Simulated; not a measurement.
# Run report: Sn15O16 (charge −2), geometry relaxation (part 1 of 3)

Sn15O16 (defect cell, 31 atoms in the cell, total charge −2), computed with DFT PBE, scalar-relativistic, plane waves, PAW, spin-polarised.

The structure derives from a Materials Project entry. It belongs to a series of runs on one base structure; here: Sn vacancy (site c), charge -2, atoms relaxed at the host's cell, started again with a moment of 2 μB.

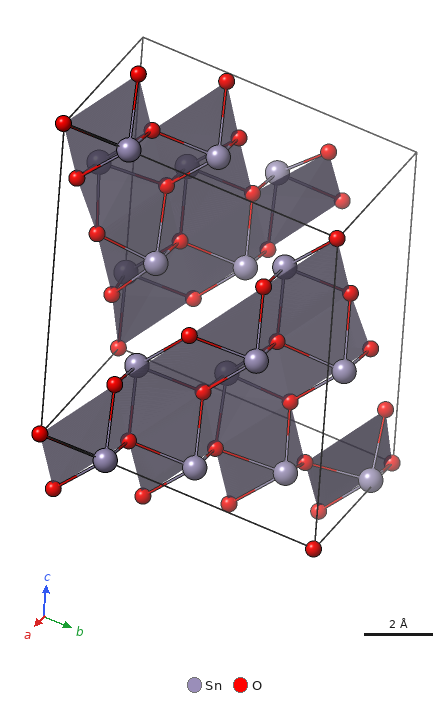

The starting structure (polyhedral view of the cell of the calculation, seen slightly off an axis; polyhedra are completed across the faces of the cell).

## Input file
```yaml
crystal:
  lattice:
    - [-7.7365256589, 0.0, -5.0662403107]
    - [7.7365256589, 0.0, -5.0662403107]
    - [0.0, -7.7365256589, 5.0662403107]
  atoms:
    - { symbol: Sn, position: [0.5076601086, 0.0076601086, 0.7406241517] }
    - { symbol: Sn, position: [0.5076601086, 0.5170359569, 0.25] }
    - { symbol: Sn, position: [0.0170359569, 0.0076601086, 0.25] }
    - { symbol: Sn, position: [0.257147482, 0.257147482, 0.75] }
    - { symbol: Sn, position: [0.757147482, 0.757147482, 0.75] }
    - { symbol: Sn, position: [0.7609470461, 0.2609470461, 0.25] }
    - { symbol: Sn, position: [0.0170359569, 0.5170359569, 0.7593758483] }
    - { symbol: Sn, position: [0.7315889163, 0.4855967292, -0.0040078128] }
    - { symbol: Sn, position: [0.9855967292, 0.739604542, 0.5040078128] }
    - { symbol: Sn, position: [0.9855967292, 0.2315889163, -0.0040078128] }
    - { symbol: Sn, position: [0.4885112674, 0.746142516, 0.0076312486] }
    - { symbol: Sn, position: [0.7308800188, 0.9885112674, 0.4923687514] }
    - { symbol: Sn, position: [0.239604542, 0.4855967292, 0.5040078128] }
    - { symbol: Sn, position: [0.246142516, 0.9885112674, 0.0076312486] }
    - { symbol: Sn, position: [0.4885112674, 0.2308800188, 0.4923687514] }
    - { symbol: O, position: [0.7482922453, 0.4990512827, 0.25] }
    - { symbol: O, position: [-0.0067436709, 0.747779871, 0.7483887291] }
    - { symbol: O, position: [-0.0009487173, 0.2482922453, 0.25] }
    - { symbol: O, position: [0.5236963287, 0.7528260561, 0.25], spin: 0.5 }
    - { symbol: O, position: [0.7493911419, -0.0051324, 0.7516112709] }
    - { symbol: O, position: [0.247779871, 0.4932563291, 0.7483887291] }
    - { symbol: O, position: [0.2528260561, 0.0236963287, 0.25], spin: 0.5 }
    - { symbol: O, position: [0.4948676, 0.2493911419, 0.7516112709] }
    - { symbol: O, position: [0.7493911419, 0.747779871, 0.5045235419] }
    - { symbol: O, position: [0.9932563291, 0.9948676, 0.9954764581] }
    - { symbol: O, position: [-0.0009487173, 0.4990512827, 0.5007590374] }
    - { symbol: O, position: [0.5236963287, 0.0236963287, 0.5208702726], spin: 0.5 }
    - { symbol: O, position: [0.7482922453, 0.2482922453, 0.9992409626] }
    - { symbol: O, position: [0.2528260561, 0.7528260561, 0.9791297274], spin: 0.5 }
    - { symbol: O, position: [0.247779871, 0.2493911419, 0.5045235419] }
    - { symbol: O, position: [0.4948676, 0.4932563291, 0.9954764581] }
  host:
    lattice:
      - [3.8682628294, 0.0, 0.0]
      - [0.0, 3.8682628294, 0.0]
      - [0.0, 0.0, 5.0662403107]
    atoms:
      - { symbol: Sn, position: [0.0, 0.5, 0.2287756745] }
      - { symbol: Sn, position: [0.5, 0.0, 0.7712243255] }
      - { symbol: O, position: [0.5, 0.5, 0.0] }
      - { symbol: O, position: [0.0, 0.0, 0.0] }
total_charge: -2
basis:
  ecutwfc: 420
  xc_grid: 2
kpoints:
  mp_grid: { grid: [3, 3, 3], shift: [0.0, 0.0, 0.0] }
hamiltonian:
  xc: pbe
scf:
  occupations: { method: gaussian, width: 0.02 }
output:
  forces: true
  stress: false
  eigenvalues: true
  populations: true
  charged_corrections:
    defect_position: [0.26061216, 0.76061216, 0.25]
    epsilon: [[22.126, 0.0, 0.0], [0.0, 22.126, 0.0], [0.0, 0.0, 11.7743]]
  write_density: true
  write_potential: true
  elf: true
  volumetric_format: npy
magnetization:
  spin_polarized: true
relax:
  adjacent_minimum: "off"
  f_tol: 0.025
  max_steps: 45
```

Run on 4 threads of Intel Xeon @ 2.50GHz (Skylake/Cascade Lake), 189 GiB of memory available, shared host.

Run as:
```bash
dft run input.yaml --threads 4 --pin off --max-ram 10240MiB --backend cpu --events-out ev --progress --plain --runs-dir out
```

## Output
```
Engine: dft, x86_64-unknown-linux-gnu
Pseudopotentials: kind: paw
Pseudopotential: Sn, paw, valence charge 14, recommended cutoff 420 eV (normal), Sn.paw
Pseudopotential: O, paw, valence charge 6, recommended cutoff 420 eV (normal), O.paw
Functional definition: PBE
  parameter kappa = 0.804
  parameter beta = 0.06672455060314922
  exchange = pbe_x(kappa = kappa, mu = beta*pi^2/3)
  correlation = pbe_c(beta = beta)
Crystal: 31 atoms, lattice volume = 606.468 Å³
Basis set: ecut = 420 eV, 11877 PW (Γ), exchange–correlation on 128×128×128 points (8 copies of the dense FFT grid, shifted against one another)
Bands: 186, of which v1, the nominal top of the filled ones, is band 154 counted from 1 (153 counted from 0)
Symmetry: 8 space group operations
Space group: I4mm (ITA 107), of the structure as read, at distance tolerance 8.5e-5 Å
Magnetic group: BNS 107.227 (UNI 887), of the structure as read, at distance tolerance 8.5e-5 Å
k-points: 6 of 27 (time reversal used)
Non-local potential: Sn, projectors of the file, l = 0: 2, l = 1: 2, l = 2: 2, l = 3: 2
Non-local potential: O, projectors of the file, l = 0: 2, l = 1: 2, l = 2: 1
PAW form: soft (Blöchl's): semilocal exchange-correlation on the pseudo side does not see the compensation charge
PAW one-centre angular grid: Sn, 590 points (default); XC on 64 Gauss nodes
PAW one-centre angular grid: O, 110 points (default); XC on 64 Gauss nodes
Initial density: superposition of atomic densities (chi_scale 0.1, normalization cell, long waves kept (reshape's long-wave potential 0.24 eV rms))
Starting moments: Σ|m| = 2 μB on 4 of 31 sites
Initial wavefunctions: pseudopotential atomic-orbital guess
Functional: x = pbe(κ = 0.804, μ = 0.2195149727645171), c = pbe(β = 0.06672455060314922)
SCF iter   1: F=—  HF=-99429.113866 eV  |F-HF|=—  |Δ(HF+E_count)|=         —  Δρ=2.64e-2 (↑2.64e-2 ↓2.39e-2)  dr2=1.76e1  dr2_m=5.57e-1  M=0.000 μB ∫|m|=0.658 μB  β_m=0.30  ethr=3.10e-3  ⟨swp⟩=5.8  Hψ=8492  notcnv=0  defer=52
preconditioner: auto → Resta (q_TF=auto, 2.437 Å⁻¹)  ε∞=3.2  [insulator: Δε(μ)=0.246 eV  Ē_g=17.849 eV  σ=0.020 eV  W_gap=1.00  n_scr=142 (ndim 8)  ℏωp=26.5 eV  f_vac=0.037  D(μ)=0.00/eV (n_scr^D=0)  ε∞_Penn≈3.2]
spin=Collinear: Resta preconditioning applied to the charge; magnetization (m = ρ↑ − ρ↓) channel mixes plain (no charge-response kernel on spin).
SCF iter   2: F=—  HF=-99426.517216 eV  |F-HF|=—  |Δ(HF+E_count)|=    2.60e0  Δρ=1.59e-2 (↑1.59e-2 ↓1.53e-2)  dr2=6.20e0  dr2_m=3.26e-1  M=0.000 μB ∫|m|=0.510 μB  β_m=0.30  ethr=3.10e-3  ⟨swp⟩=3.7  Hψ=4202  notcnv=0  defer=303
SCF iter   3: F=—  HF=-99425.481891 eV  |F-HF|=—  |Δ(HF+E_count)|=    1.04e0  Δρ=8.76e-3 (↑8.14e-3 ↓8.76e-3)  dr2=9.85e-1  dr2_m=1.90e-1  M=0.000 μB ∫|m|=0.392 μB  β_m=0.30  ethr=2.01e-3  ⟨swp⟩=3.2  Hψ=3807  notcnv=0  defer=303
SCF iter   4: F=—  HF=-99425.471016 eV  |F-HF|=—  |Δ(HF+E_count)|=   1.09e-2  Δρ=5.27e-3 (↑5.27e-3 ↓5.19e-3)  dr2=1.36e-1  dr2_m=1.10e-1  M=0.000 μB ∫|m|=0.310 μB  β_m=0.30  ethr=3.20e-4  ⟨swp⟩=3.6  Hψ=4229  notcnv=0  defer=302
SCF iter   5: F=—  HF=-99425.518791 eV  |F-HF|=—  |Δ(HF+E_count)|=   4.78e-2  Δρ=3.62e-3 (↑3.62e-3 ↓3.35e-3)  dr2=1.06e-2  dr2_m=6.48e-2  M=0.000 μB ∫|m|=0.246 μB  β_m=0.30  ethr=4.42e-5  ⟨swp⟩=2.2  Hψ=3856  notcnv=0  defer=302
SCF iter   6: F=—  HF=-99425.537711 eV  |F-HF|=—  |Δ(HF+E_count)|=   1.89e-2  Δρ=2.68e-3 (↑2.66e-3 ↓2.68e-3)  dr2=3.61e-3  dr2_m=3.83e-2  M=0.000 μB ∫|m|=0.195 μB  β_m=0.30  ethr=3.45e-6  ⟨swp⟩=2.0  Hψ=2883  notcnv=0  defer=302
SCF iter   7: F=—  HF=-99425.548857 eV  |F-HF|=—  |Δ(HF+E_count)|=   1.11e-2  Δρ=2.06e-3 (↑2.01e-3 ↓2.06e-3)  dr2=3.22e-4  dr2_m=2.29e-2  M=0.000 μB ∫|m|=0.155 μB  β_m=0.30  ethr=1.17e-6  ⟨swp⟩=2.0  Hψ=3877  notcnv=0  defer=302
Mixer restart at iter 7: flushing history
spin-set hold released at iteration 7 (site moments contracting): the magnetisation degrees of freedom join the quasi-Newton model from the next iteration; the mixer history was flushed
SCF iter   8: F=—  HF=-99425.553340 eV  |F-HF|=—  |Δ(HF+E_count)|=   4.48e-3  Δρ=1.58e-3 (↑1.56e-3 ↓1.58e-3)  dr2=2.06e-4  dr2_m=1.37e-2  M=0.000 μB ∫|m|=0.124 μB  β_m=0.63  ethr=1.05e-7  ⟨swp⟩=2.0  Hψ=3193  notcnv=0  defer=302
SCF iter   9: F=—  HF=-99425.560188 eV  |F-HF|=—  |Δ(HF+E_count)|=   6.85e-3  Δρ=1.29e-4 (↑8.99e-5 ↓1.29e-4)  dr2=4.47e-5  dr2_m=6.00e-5  M=0.000 μB ∫|m|=0.014 μB  β_m=0.74  ethr=6.70e-8  ⟨swp⟩=3.2  Hψ=4657  notcnv=0  defer=302
SCF iter  10: F=—  HF=-99425.560274 eV  |F-HF|=—  |Δ(HF+E_count)|=   8.55e-5  Δρ=6.15e-5 (↑6.15e-5 ↓4.30e-5)  dr2=4.69e-5  dr2_m=4.24e-6  M=0.000 μB ∫|m|=0.004 μB  β_m=0.68  ethr=5.07e-9  ⟨swp⟩=19.2  Hψ=24282  notcnv=0
SCF iter  11: F=—  HF=-99425.560274 eV  |F-HF|=—  |Δ(HF+E_count)|=   2.11e-7  Δρ=2.25e-5 (↑1.84e-5 ↓2.25e-5)  dr2=5.39e-6  dr2_m=1.31e-6  M=0.000 μB ∫|m|=0.003 μB  β_m=0.73  ethr=5.07e-9  ⟨swp⟩=10.7  Hψ=16986  notcnv=0
SCF iter  12: F=—  HF=-99425.560279 eV  |F-HF|=—  |Δ(HF+E_count)|=   4.83e-6  Δρ=7.55e-6 (↑6.83e-6 ↓7.55e-6)  dr2=1.21e-6  dr2_m=5.44e-8  M=0.000 μB ∫|m|=0.001 μB  β_m=0.65  ethr=1.75e-9  ⟨swp⟩=12.2  Hψ=16291  notcnv=0
SCF iter  13: F=-99425.560280 eV  HF=-99425.560279 eV  |F-HF|=3.13e-7  |Δ(HF+E_count)|=   4.19e-7  Δρ=1.97e-6 (↑1.86e-6 ↓1.97e-6)  dr2=1.63e-7  dr2_m=3.17e-9  M=0.000 μB ∫|m|=0.000 μB  ethr=3.92e-10  ⟨swp⟩=10.1  Hψ=14704  notcnv=0
WARN: the starting moments were not kept: the SCF closed with an absolute magnetisation of 2.1e-4 μB, where they sum to 2 μB in size (4 sites). That is at most 0.1 of that sum. Measured as dr2_m measures the in/out step, that magnetisation stands 8.2e-10 eV from none, at or under the dr2_threshold of 1.6e-5 eV: it is no larger than a step whose dr2_m would equal this threshold. The system may hold no moment; this SCF shows only that its start led to no more than that. To try another start: raise the starting moments (crystal.atoms[].spin, magnetization.per_species, magnetization.initial_magnetization, or on a non-collinear deck that types none of these the spinor_matrix: blocks that start its atoms; where the total moment is fixed, keep their sum and leave initial_magnetization as it is; typed ones take the place of any that the run laid by itself, positive ones on a crystal's lanthanoids without a Hubbard term where scf.initial_density.shell_occupations: [] is typed) or, if the notice of its spin-set hold's release reads "site moments contracting" or "site moments show no strong build", lengthen the hold (scf.mixing.spin_hold: { on: { confirm: 4 } }). Each may lead to a state that holds a moment. A second SCF, from the converged charge density, with the starting moments and any scf.initial_density.shell_occupations laid on it anew, would have followed, and was not run: the deck does not ask for one (magnetization.retry_lost_moments is false, the default). To let it run, set magnetization.retry_lost_moments: true and run the deck again, where that key's refused combinations let it; where memory then withholds it, that run's warning says so.
SCF 1 converged in 13 iterations: F = -99425.560280 eV  dr2 = 1.63e-7
  greatest PAW one-centre occupation: 0.994 electrons in one spin orbital (limit 2), on the Sn atom at site 4 (counted from 0), in its partial waves of l = 2
relax step   1: F+E_penalty+E_count = -99425.56027960 eV  Δ(F+E_penalty+E_count) = +0.000e0 eV  max|allowed force component| = 2.245e-2 eV/Å  Δτ_max = 0.0000 Å  (13 SCF iters, dr2 threshold 1.56e-5 eV, accepted)
Initial density: handed on by an earlier stage of this run
Starting moments: Σ|m| = 2 μB on 4 of 31 sites; this step starts from the density that it was given
Initial wavefunctions: those handed on with the density
iter 1 solved again at ethr=5.32e-11 eV; its pass at ethr=3.10e-3 eV (dr2=1.64e-7 eV) is discarded
SCF iter   1: F=—  HF=-99425.560279 eV  |F-HF|=—  |Δ(HF+E_count)|=         —  Δρ=1.97e-6 (↑1.86e-6 ↓1.97e-6)  dr2=1.64e-7  dr2_m=3.17e-9  M=0.000 μB ∫|m|=0.000 μB  β_m=0.30  ethr=5.32e-11  ⟨swp⟩=1.0  Hψ=5232  notcnv=0
preconditioner: auto → Resta (q_TF=auto, 2.437 Å⁻¹)  ε∞=3.2  [insulator: Δε(μ)=0.618 eV  Ē_g=17.830 eV  σ=0.020 eV  W_gap=1.00  n_scr=142 (ndim 8)  ℏωp=26.5 eV  f_vac=0.067  D(μ)=0.00/eV (n_scr^D=0)  ε∞_Penn≈3.2]
spin=Collinear: Resta preconditioning applied to the charge; magnetization (m = ρ↑ − ρ↓) channel mixes plain (no charge-response kernel on spin).
iter 2 did not close the SCF: its close was put off for a magnetic moment that had not settled (scf_convergence_deferred on its scf_iter line)
SCF iter   2: F=-99425.560280 eV  HF=-99425.560279 eV  |F-HF|=2.45e-7  |Δ(HF+E_count)|=   1.05e-7  Δρ=1.38e-6 (↑1.26e-6 ↓1.38e-6)  dr2=9.74e-8  dr2_m=1.98e-9  M=0.000 μB ∫|m|=0.000 μB  β_m=0.63  ethr=3.25e-11  ⟨swp⟩=7.0  Hψ=11836  notcnv=0
iter 3 did not close the SCF: its close was put off for a magnetic moment that had not settled (scf_convergence_deferred on its scf_iter line)
SCF iter   3: F=-99425.560280 eV  HF=-99425.560280 eV  |F-HF|=4.40e-8  |Δ(HF+E_count)|=   2.09e-7  Δρ=1.28e-6 (↑1.28e-6 ↓1.27e-6)  dr2=5.78e-8  dr2_m=3.16e-10  M=0.000 μB ∫|m|=0.000 μB  β_m=0.64  ethr=3.16e-11  ⟨swp⟩=7.0  Hψ=13786  notcnv=0
SCF iter   4: F=-99425.560280 eV  HF=-99425.560280 eV  |F-HF|=1.75e-10  |Δ(HF+E_count)|=   7.71e-8  Δρ=2.56e-7 (↑2.56e-7 ↓2.42e-7)  dr2=1.25e-9  dr2_m=7.37e-11  M=0.000 μB ∫|m|=0.000 μB  ethr=1.88e-11  ⟨swp⟩=7.2  Hψ=13753  notcnv=0
the starting moments were not kept: the SCF closed with an absolute magnetisation of 2.7e-5 μB, where they sum to 2 μB in size (4 sites). That is at most 0.1 of that sum. Measured as dr2_m measures the in/out step, that magnetisation stands 1.4e-11 eV from none, at or under the dr2_threshold of 1.0e-7 eV: it is no larger than a step whose dr2_m would equal this threshold.
SCF 2 converged in 4 iterations: F = -99425.560280 eV  dr2 = 1.25e-9
  greatest PAW one-centre occupation: 0.994 electrons in one spin orbital (limit 2), on the Sn atom at site 3 (counted from 0), in its partial waves of l = 2
relax step   2: F+E_penalty+E_count = -99425.56027968 eV  Δ(F+E_penalty+E_count) = -7.827e-8 eV  max|allowed force component| = 2.243e-2 eV/Å  Δτ_max = 0.0000 Å  (4 SCF iters, accepted)
```

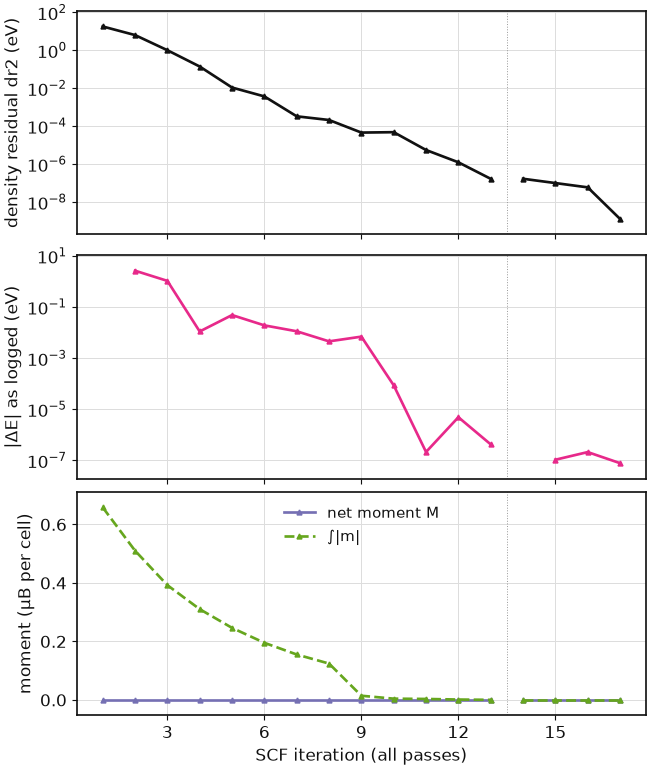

Convergence of the self-consistent field: density residual dr2, size of the energy change and magnetic moment against the SCF iteration. The dotted lines part the SCF passes of the relaxation: geometry steps, rejected trials and re-solves on a re-selected basis. The passes take 13 and 4 iterations. The net moment stays at 0.0 μB per cell, and ∫|m| falls to zero.

```
SCF converged after 4 iterations
Magnetization: 0.0000 μB (154.0000 up, 154.0000 down)
Absolute magnetization: 0.0000 μB (∫|ρ↑−ρ↓|, with the PAW one-centre terms)
Spin contamination: 0.0000 ħ² per cell (⟨S²⟩ above its minimum at these occupations)
```

Cost: the PBE relaxation behind this (31 atoms in its input) needed 4.4 min (wall time) on 4 threads of Intel Xeon at 2.5 GHz (Skylake/Cascade Lake). The machine was shared, and the program was a development build.
